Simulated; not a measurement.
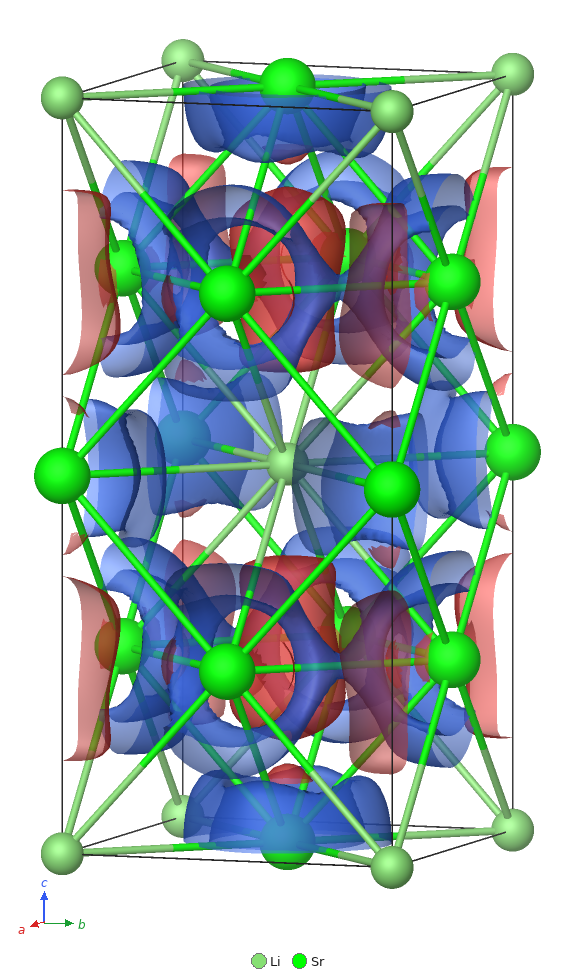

Sr3Li. Density of the crystal less the sum of free-atom densities: red surfaces at +0.006 and blue ones at −0.006 e/Å³, in the conventional cell seen slightly off an axis (the regions close to the nuclei are left out). Cores are masked to 0.8 Å (Li) and 1.0 Å (Sr).

Space group I4/mmm. The cell comes from a database of computed structures, not from a measurement.

Method: DFT PBEsol, scalar-relativistic, plane waves, PAW.

In a PAW calculation such maps are meaningful between the atoms, not at the nuclei.

```
Li Sr
1.0
     5.60878    0.00000    0.00000
     0.00000    5.60878    0.00000
     0.00000    0.00000   12.15203
Li Sr
2 6
Direct
  0.00000 0.00000 0.00000
  0.50000 0.50000 0.50000
  0.00000 0.50000 0.25000
  0.50000 0.00000 0.75000
  0.50000 0.00000 0.25000
  0.00000 0.50000 0.75000
  0.00000 0.00000 0.50000
  0.50000 0.50000 0.00000
```

Question: Read the map: where is density gained and where lost?

Answer: Over the whole cell, outside the masked cores, the largest gain, 0.012 e/Å³, lies 2.6 Å from a strontium nucleus, and the largest loss, 0.009 e/Å³, lies 1.4 Å from a strontium nucleus. The rearranged charge, half the integral of |Δρ|, is about 0.09 e an atom.

Timing: the run behind this (4 atoms in its input) took 41 s of wall time on one thread of Arm Neoverse V1, with a peak memory of 0.57 GiB. Launch command: `dft run input.yaml --threads 1 --pin off --max-ram 2560MiB --backend cpu --events-out ev --progress --plain --runs-dir out`. The host was shared with other jobs. The program was a development build.
